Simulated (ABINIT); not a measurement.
# Phonon bands calculation of YSb (part 1 of 4)

The run: phonon bands calculation of YSb (Fm-3m, 2 atoms in the cell). Method and program: Kohn-Sham DFT of a periodic cell, LDA, PseudoDojo NC SR LDA v0.4.1 standard, no spin polarisation (ABINIT 10.8.3).

The structure derives from an entry of the Crystallography Open Database.

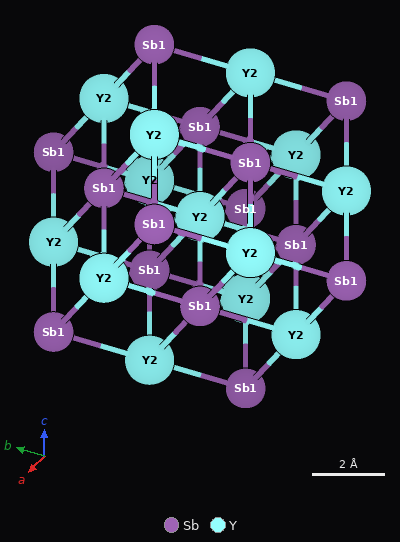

*The structure as given in the input (ball-and-stick view of the cell 4 times as large as that of the calculation, set on its symmetry axes, seen at an oblique angle; atoms are numbered from 1 in the order of the input). An atom can appear more than once, as a periodic image.*

Near neighbours in the periodic cell (some may lie outside the picture): Sb has 6 Y at 3.03 Å; Y has 6 Sb at 3.03 Å.

## Input
```
# Datasets
ndtset 4

# Pseudopotentials
pp_dirpath "./"
pseudos "Sb.upf, Y.upf"

# Structure
acell 3*1.0 Angstrom
rprim
     0.0000000000     3.0299049500     3.0299049500
     3.0299049500     0.0000000000     3.0299049500
     3.0299049500     3.0299049500     0.0000000000
ntypat 2
znucl 51 39
natom 2
typat 1 2
chkprim 0
chksymtnons 0
tolsym 1.0e-6
xred
            0.0            0.0            0.0
            1/2            1/2            1/2

# Plane-wave basis
ecut 42.0
ecutsm 0.5

# k points
ngkpt 4 4 4
nshiftk 4
shiftk
     0.5000000000     0.5000000000     0.5000000000
     0.5000000000     0.0000000000     0.0000000000
     0.0000000000     0.5000000000     0.0000000000
     0.0000000000     0.0000000000     0.5000000000

# Exchange and correlation
ixc 7

# Bands and occupations
nband 21
occopt 3
tsmear 0.00183747

# SCF cycle
nstep 80

# Output
prteig 0
prtebands 0
prtwf 0
prtden 0
prtpot 0

# Dataset 1: ground state
kptopt1 1
tolvrs1 1.0e-15
prtwf1 1
tolwfr1 1.0e-14
nbdbuf1 4
nline1 6

# Dataset 2: response at q = 0 to atomic displacements
rfphon2 1
rfatpol2 1 2
rfdir2 1 1 1
getwfk2 1
kptopt2 2
nqpt2 1
qpt2 0.0 0.0 0.0
tolvrs2 1.0e-8

# Dataset 3: atomic displacements at q = 0.5 0.0 0.0
rfphon3 1
rfatpol3 1 2
rfdir3 1 1 1
getwfk3 1
kptopt3 3
nqpt3 1
qpt3 1/2 0.0 0.0
tolvrs3 1.0e-8

# Dataset 4: atomic displacements at q = 0.5 0.5 0.0
rfphon4 1
rfatpol4 1 2
rfdir4 1 1 1
getwfk4 1
kptopt4 3
nqpt4 1
qpt4 1/2 1/2 0.0
tolvrs4 1.0e-8
```

## File mrgddb.in
```
merged_DDB
YSb
4
runo_DS1_DDB
runo_DS2_DDB
runo_DS3_DDB
runo_DS4_DDB
```

## File anaddb.abi
```
ddb_filepath "merged_DDB"
output_file "anaddb.abo"
outdata_prefix "ana"
asr 1
chneut 0
dipdip 0
dieflag 0
enunit 0
ifcflag 1
brav 1
ngqpt 2 2 2
nqshft 1
q1shft 0.0 0.0 0.0
nqpath 10
ndivsm 6
qpath
     0.0000000000     0.0000000000     0.0000000000
     0.5000000000     0.0000000000     0.5000000000
     0.5000000000     0.2500000000     0.7500000000
     0.3750000000     0.3750000000     0.7500000000
     0.0000000000     0.0000000000     0.0000000000
     0.5000000000     0.5000000000     0.5000000000
     0.6250000000     0.2500000000     0.6250000000
     0.5000000000     0.2500000000     0.7500000000
     0.5000000000     0.5000000000     0.5000000000
     0.3750000000     0.3750000000     0.7500000000
prtdos 2
ng2qpt 20 20 20
dosdeltae 2.0e-5
```

Machine: 4 threads of Arm Neoverse V1, 24 GiB of memory available, shared host.

Launched with:
```bash
mpirun --bind-to none -np 4 abinit run.abi > log 2>&1
mrgddb < mrgddb.in > mrgddb.log 2>&1
anaddb anaddb.abi > anaddb.log 2>&1
```

## Log
```
.Version 10.8.3 of ABINIT
 DATASET    1 : space group Fm -3 m (#225); Bravais cF (face-center cubic)
================================================================================
 Values of the parameters that define the memory need for DATASET  1.
     intxc =       0    ionmov =       0      iscf =       7    lmnmax =       6
     lnmax =       6     mgfft =      48  mpssoang =       3    mqgrid =    3001
     natom =       2  nloc_mem =       1    nspden =       1   nspinor =       1
    nsppol =       1      nsym =      48    n1xccc =    2501    ntypat =       2
    occopt =       3   xclevel =       1
       mpw =        4888          nfft =      110592          nkpt =          10
================================================================================
================================================================================

 DATASET    2 : space group Fm -3 m (#225); Bravais cF (face-center cubic)
================================================================================
 Values of the parameters that define the memory need for DATASET  2 (RF).
     intxc =       0      iscf =       7    lmnmax =       6     lnmax =       6
     mgfft =      48  mpssoang =       3    mqgrid =    3001     natom =       2
  nloc_mem =       1    nspden =       1   nspinor =       1    nsppol =       1
      nsym =      48    n1xccc =    2501    ntypat =       2    occopt =       3
   xclevel =       1
      nfft =      110592          nkpt =         128
================================================================================
================================================================================

 DATASET    3 : space group Fm -3 m (#225); Bravais cF (face-center cubic)
================================================================================
 Values of the parameters that define the memory need for DATASET  3 (RF).
     intxc =       0      iscf =       7    lmnmax =       6     lnmax =       6
     mgfft =      48  mpssoang =       3    mqgrid =    3001     natom =       2
  nloc_mem =       1    nspden =       1   nspinor =       1    nsppol =       1
      nsym =      48    n1xccc =    2501    ntypat =       2    occopt =       3
   xclevel =       1
      nfft =      110592          nkpt =         256
================================================================================
================================================================================

 DATASET    4 : space group Fm -3 m (#225); Bravais cF (face-center cubic)
================================================================================
 Values of the parameters that define the memory need for DATASET  4 (RF).
     intxc =       0      iscf =       7    lmnmax =       6     lnmax =       6
     mgfft =      48  mpssoang =       3    mqgrid =    3001     natom =       2
  nloc_mem =       1    nspden =       1   nspinor =       1    nsppol =       1
      nsym =      48    n1xccc =    2501    ntypat =       2    occopt =       3
   xclevel =       1
      nfft =      110592          nkpt =         256
================================================================================
================================================================================

--------------------------------------------------------------------------------
------------- Echo of variables that govern the present computation ------------
--------------------------------------------------------------------------------
 -outvars: echo values of preprocessed input variables --------
            acell      1.8897261259E+00  1.8897261259E+00  1.8897261259E+00 Bohr
              amu      1.21753000E+02  8.89058500E+01
          chkprim           0
      chksymtnons           0
             ecut      4.20000000E+01 Hartree
           ecutsm      5.00000000E-01 Hartree
           getwfk1          0
           getwfk2          1
           getwfk3          1
           getwfk4          1
              ixc           7
           jdtset        1    2    3    4
                       outvar_i_n : Printing only first  50 k-points.
           kptopt1          1
           kptopt2          2
           kptopt3          3
           kptopt4          3
         kptrlatt        4   -4    4     -4    4    4     -4   -4    4
          kptrlen      4.58055243E+01
            natom           2
            nband1         21
            nband2         21
            nband3         21
            nband4         21
           nbdbuf1          4
           nbdbuf2          2
           nbdbuf3          2
           nbdbuf4          2
           ndtset           4
            ngfft          48      48      48
             nkpt1         10
             nkpt2        128
             nkpt3        256
             nkpt4        256
            nline1          6
            nline2          4
            nline3          4
            nline4          4
             nqpt1          0
             nqpt2          1
             nqpt3          1
             nqpt4          1
            nstep          80
             nsym          48
           ntypat           2
                       prtocc : prtvol=0, do not print more k-points.
                       prtocc : prtvol=0, do not print more k-points.
                       prtocc : prtvol=0, do not print more k-points.
           occopt           3
        optdriver1          0
        optdriver2          1
        optdriver3          1
        optdriver4          1
           prtden           0
        prtebands           0
           prteig           0
            prtwf1          1
            prtwf2          0
            prtwf3          0
            prtwf4          0
              qpt1     0.00000000E+00  0.00000000E+00  0.00000000E+00
              qpt2     0.00000000E+00  0.00000000E+00  0.00000000E+00
              qpt3     5.00000000E-01  0.00000000E+00  0.00000000E+00
              qpt4     5.00000000E-01  5.00000000E-01  0.00000000E+00
           rfphon1          0
           rfphon2          1
           rfphon3          1
           rfphon4          1
            rprim      0.0000000000E+00  3.0299049500E+00  3.0299049500E+00
                       3.0299049500E+00  0.0000000000E+00  3.0299049500E+00
                       3.0299049500E+00  3.0299049500E+00  0.0000000000E+00
           shiftk      5.00000000E-01  5.00000000E-01  5.00000000E-01
          spgroup         225
           tolsym      1.00000000E-06
           tolvrs1     1.00000000E-15
           tolvrs2     1.00000000E-08
           tolvrs3     1.00000000E-08
           tolvrs4     1.00000000E-08
           tolwfr1     1.00000000E-14
           tolwfr2     0.00000000E+00
           tolwfr3     0.00000000E+00
           tolwfr4     0.00000000E+00
           tsmear      1.83747000E-03 Hartree
            typat      1  2
                       outvars : Printing only first  50 k-points.
           xangst      0.0000000000E+00  0.0000000000E+00  0.0000000000E+00
                       3.0299049500E+00  3.0299049500E+00  3.0299049500E+00
            xcart      0.0000000000E+00  0.0000000000E+00  0.0000000000E+00
                       5.7256905430E+00  5.7256905430E+00  5.7256905430E+00
             xred      0.0000000000E+00  0.0000000000E+00  0.0000000000E+00
                       5.0000000000E-01  5.0000000000E-01  5.0000000000E-01
            znucl       51.00000   39.00000

================================================================================

 chkinp: Checking input parameters for consistency, jdtset=   1.

 chkinp: Checking input parameters for consistency, jdtset=   2.

 chkinp: Checking input parameters for consistency, jdtset=   3.

 chkinp: Checking input parameters for consistency, jdtset=   4.

================================================================================
== DATASET  1 ==================================================================

--- !DatasetInfo
iteration_state: {dtset: 1, }
dimensions: {natom: 2, nkpt: 10, mband: 21, nsppol: 1, nspinor: 1, nspden: 1, mpw: 4888, }
cutoff_energies: {ecut:  42.0, pawecutdg:  -1.0, }
electrons: {nelect:   2.60000000E+01, charge:   0.00000000E+00, occopt:   3.00000000E+00, tsmear:   1.83747000E-03, }
meta: {optdriver: 0, ionmov: 0, optcell: 0, iscf: 7, paral_kgb: 0, }
...

 Exchange-correlation functional for the present dataset will be:
  LDA: Perdew-Wang 92 LSD fit to Ceperley-Alder data - ixc=7
  J.P.Perdew and Y.Wang, PRB 45, 13244 (1992)

 Real(R)+Recip(G) space primitive vectors, cartesian coordinates (Bohr,Bohr^-1):
 R(1)=  0.0000000  5.7256905  5.7256905  G(1)= -0.0873257  0.0873257  0.0873257
 R(2)=  5.7256905  0.0000000  5.7256905  G(2)=  0.0873257 -0.0873257  0.0873257
 R(3)=  5.7256905  5.7256905  0.0000000  G(3)=  0.0873257  0.0873257 -0.0873257
 Unit cell volume ucvol=  3.7541672E+02 bohr^3
 Angles (23,13,12)=  6.00000000E+01  6.00000000E+01  6.00000000E+01 degrees

 getcut: wavevector=  0.0000  0.0000  0.0000  ngfft=  48  48  48
         ecut(hartree)=     42.000   => boxcut(ratio)=   2.03193

--- Pseudopotential description ------------------------------------------------
- pspini: atom type   1  psp file is ./Sb.upf
  51.00000  15.00000  180309                  znucl, zion, pspdat
12 -1012 2 -1 1416                            pspcod,pspxc,lmax,lloc,mmax
     nproj     2     2     2

- pspini: atom type   2  psp file is ./Y.upf
  39.00000  11.00000  180309                  znucl, zion, pspdat
12 -1012 2 -1 1724                            pspcod,pspxc,lmax,lloc,mmax
     nproj     2     2     2

   1.17136633E+03                                ecore*ucvol(ha*bohr**3)
--------------------------------------------------------------------------------

================================================================================

--- !BeginCycle
iteration_state: {dtset: 1, }
solver: {iscf: 7, nstep: 80, nline: 6, wfoptalg: 0, }
tolerances: {tolwfr: 1.00E-14, tolvrs: 1.00E-15, }
...

     iter   Etot(hartree)      deltaE(h)  residm     vres2
 ETOT  1  -131.64944855932    -1.316E+02 4.001E-02 7.268E+01
 ETOT  2  -131.68767164709    -3.822E-02 9.779E-07 7.412E+00
 ETOT  3  -131.68838956573    -7.179E-04 1.156E-05 2.094E-02
 ETOT  4  -131.68839144269    -1.877E-06 7.163E-08 1.238E-03
 ETOT  5  -131.68839157554    -1.329E-07 1.965E-09 3.283E-05
 ETOT  6  -131.68839157813    -2.584E-09 6.104E-11 1.398E-06
 ETOT  7  -131.68839157826    -1.297E-10 3.656E-12 2.427E-08
 ETOT  8  -131.68839157827    -9.294E-12 3.134E-14 2.542E-10
 ETOT  9  -131.68839157826     6.338E-12 9.938E-15 6.840E-12
 ETOT 10  -131.68839157826    -4.832E-13 9.273E-15 5.759E-13
 ETOT 11  -131.68839157826    -3.922E-12 9.399E-15 1.785E-14
 ETOT 12  -131.68839157826     4.491E-12 9.417E-15 1.591E-16

 At SCF step   12  max residual=  9.42E-15 < tolwfr=  1.00E-14 AND vres2   =  1.59E-16 < tolvrs=  1.00E-15 =>converged.

 Cartesian components of stress tensor (hartree/bohr^3)
  sigma(1 1)= -7.77154193E-06  sigma(3 2)=  0.00000000E+00
  sigma(2 2)= -7.77154193E-06  sigma(3 1)=  0.00000000E+00
  sigma(3 3)= -7.77154193E-06  sigma(2 1)=  0.00000000E+00

--- !ResultsGS
iteration_state: {dtset: 1, }
comment   : Summary of ground state results
lattice_vectors:
- [  0.0000000,   5.7256905,   5.7256905, ]
- [  5.7256905,   0.0000000,   5.7256905, ]
- [  5.7256905,   5.7256905,   0.0000000, ]
lattice_lengths: [   8.09735,    8.09735,    8.09735, ]
lattice_angles: [ 60.000,  60.000,  60.000, ] # degrees, (23, 13, 12)
lattice_volume:   3.7541672E+02
convergence: {deltae:  4.491E-12, res2:  1.591E-16, residm:  9.417E-15, diffor: null, }
etotal    :  -1.31688392E+02
entropy   :   0.00000000E+00
fermie    :   2.83007087E-01
cartesian_stress_tensor: # hartree/bohr^3
- [ -7.77154193E-06,   0.00000000E+00,   0.00000000E+00, ]
- [  0.00000000E+00,  -7.77154193E-06,   0.00000000E+00, ]
- [  0.00000000E+00,   0.00000000E+00,  -7.77154193E-06, ]
pressure_GPa:   2.2865E-01
xred      :
- [  0.0000E+00,   0.0000E+00,   0.0000E+00, Sb]
- [  5.0000E-01,   5.0000E-01,   5.0000E-01,  Y]
cartesian_forces: # hartree/bohr
- [ -0.00000000E+00,  -0.00000000E+00,  -0.00000000E+00, ]
- [ -0.00000000E+00,  -0.00000000E+00,  -0.00000000E+00, ]
force_length_stats: {min:   0.00000000E+00, max:   0.00000000E+00, mean:   0.00000000E+00, }
...

 Integrated electronic density in atomic spheres:
 ------------------------------------------------
 Atom  Sphere_radius  Integrated_density
    1        2.00000         11.31929475
    2        2.00000          7.49514022
================================================================================

 ----iterations are completed or convergence reached----

 Mean square residual over all n,k,spin=   26.310E-16; max=  94.172E-16
 reduced coordinates (array xred) for    2 atoms
       0.000000000000      0.000000000000      0.000000000000
       0.500000000000      0.500000000000      0.500000000000
 rms dE/dt=  0.0000E+00; max dE/dt=  0.0000E+00; dE/dt below (all hartree)
    1       0.000000000000      0.000000000000      0.000000000000
    2       0.000000000000      0.000000000000      0.000000000000

 cartesian coordinates (angstrom) at end:
    1      0.00000000000000     0.00000000000000     0.00000000000000
    2      3.02990495000000     3.02990495000000     3.02990495000000
```
